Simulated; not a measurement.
# Formation energy of I_F in CaF₂

I on an F site (I_F) in CaF₂ (Fm3̄m), in a supercell of 81 atoms. The total energies were computed with PBEsol. Formation energies are given with chemical potentials of the pure elements. For F that is the F-rich limit. Other conditions shift all charge states alike, by an amount that depends on the compounds of I too. Each straight piece belongs to one charge state, whose charge is the slope; dots mark the transition levels.

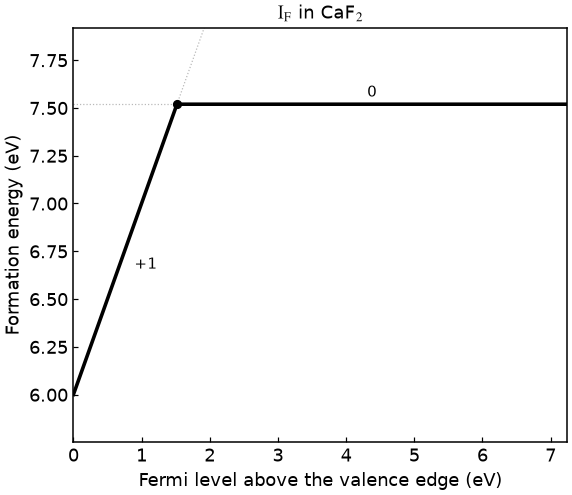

From the valence edge to the conduction edge the lowest charge state goes +1 → 0. The transition level is ε(+1/0) = 1.52 eV, counted from the valence edge.

Charge states from +1 to −1 were run. In charge state −1 carriers would sit in a band of the host, so it is left out. The corrections for finite cell size reach 0.60 eV. The gap of 7.25 eV is that of PBEsol, which is as a rule too small; with a hybrid functional levels can move by an eV or more too. The chemical potential of I is that of the pure element; where a compound with the host's elements holds it more firmly, the true limit is lower, which raises all these energies alike and leaves the levels alone.

Measured cost of this study's runs, whether or not they are used above, all on 4 threads of Arm Neoverse V1, shared host:

| run | level | formula | atoms | charge | k-mesh | cutoff | runs | wall time |
| --- | --- | --- | --- | --- | --- | --- | --- | --- |
| relaxation of atoms | PBEsol, spin-polarised | Ca27IF53 | 81 | -1 | 1×1×1 | 420 eV | 1 | 7.9 min |
| relaxation of atoms | PBEsol | Ca27IF53 | 81 | 0 | 1×1×1 | 420 eV | 1 | 3 min |
| relaxation of atoms | PBEsol, spin-polarised | Ca27IF53 | 81 | +1 | 1×1×1 | 420 eV | 1 | 8.2 min |
| relaxation of atoms | PBEsol | CaF2 | 81 | 0 | 1×1×1 | 420 eV | 1 | 24 s |
| SCF and bands | PBEsol | CaF2 | 3 | 0 | 9×9×9 | 420 eV | 2 | 0.95 to 0.96 s each |
| SCF and fields at the nuclei, from a saved state | PBEsol, spin-polarised | Ca27IF53 | 81 | -1 | 2×2×2 | 420 eV | 1 | 7.1 min |
| SCF, from a saved state | PBEsol | Ca27IF53 | 81 | 0 | 2×2×2 | 420 eV | 3 | 2.5 to 2.8 min each |
| SCF and fields at the nuclei, from a saved state | PBEsol, spin-polarised | Ca27IF53 | 81 | +1 | 2×2×2 | 420 eV | 1 | 5.1 min |
| SCF | PBEsol | CaF2 | 81 | 0 | 2×2×2 | 420 eV | 1 | 42 s |
| place-levels (post-processing) | PBEsol | Ca27IF53 | 81 | 0 | – | – | 1 | 0.49 s |

Each time is that of one step. Some steps read the files of earlier runs, which need not all be listed here.
